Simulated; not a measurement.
Consider BaMoO3 (Pm-3m).

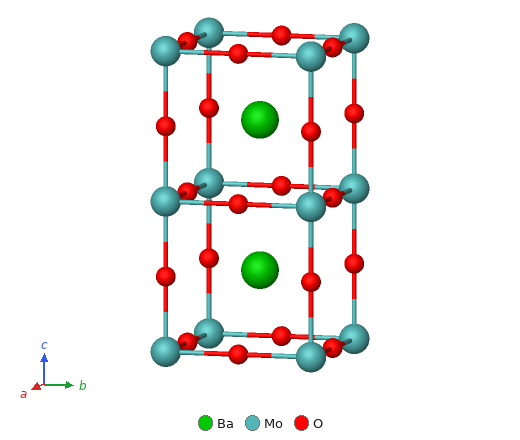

The structure (barium green, molybdenum teal, oxygen red). 1×1×2 cells are drawn. Some periodic images of atoms are drawn too.

```
Ba Mo O
1.0
     0.00000   -4.04840    0.00000
    -4.04840    0.00000    0.00000
     0.00000    0.00000   -4.04840
Ba Mo O
1 1 3
Cartesian
  -2.0242 -2.0242 -2.0242
  0.0000 0.0000 0.0000
  -2.0242 0.0000 0.0000
  0.0000 0.0000 -2.0242
  0.0000 -2.0242 0.0000
```

The cell and positions are those that the Materials Project relaxed with its own functionals (PBE, PBE+U or r2SCAN), kept fixed. The program's search for lower electronic states was switched off, so nothing shows that the state found is the lowest. Spin-orbit coupling is left out unless a run names it. PAW set soft_2, made with PBE.

A constrained-RPA run (non-magnetic LDA; Mo t2g, bands v1 to c2, 6×6×6 mesh, medium accuracy) builds 3 functions on bands 3.6 eV wide, with 2.0 electrons in the window. The bare on-site interaction is 11.5 eV and the bare J 0.40 eV.

**Question.** What U and J survive the screening?

On the Mo t2g shell, U = 2.84 eV (25 % of the bare value), U′ = 2.24 eV, J = 0.28 eV.

The parent state is non-magnetic and the interaction static (zero frequency); U depends on the window and the orbitals, so it belongs to this model alone.

Run time: 5.8 min on 4 threads of Arm Neoverse N1, shared host (SCF and constrained RPA, LDA, BaMoO3, 5 atoms, k-mesh 6×6×6, cutoff 420 eV, screening k-mesh 6×6×6).

[Paths, hosts, dates, memory and timing lines, banners, echoed tables and standing remarks are left out of the program output.]

[Logs are printed without paths, hosts, clocks, repeated set-up lines and the standing remarks that a program may print on its own settings, such as how far it seeks lower states.]

[Runs of the session that timed out or met a known fault of the program may be left out.]

[Hosts, paths, dates, database ids (printed as entryN), source tags and the programs' standing remarks are cut or masked in the printed files.]
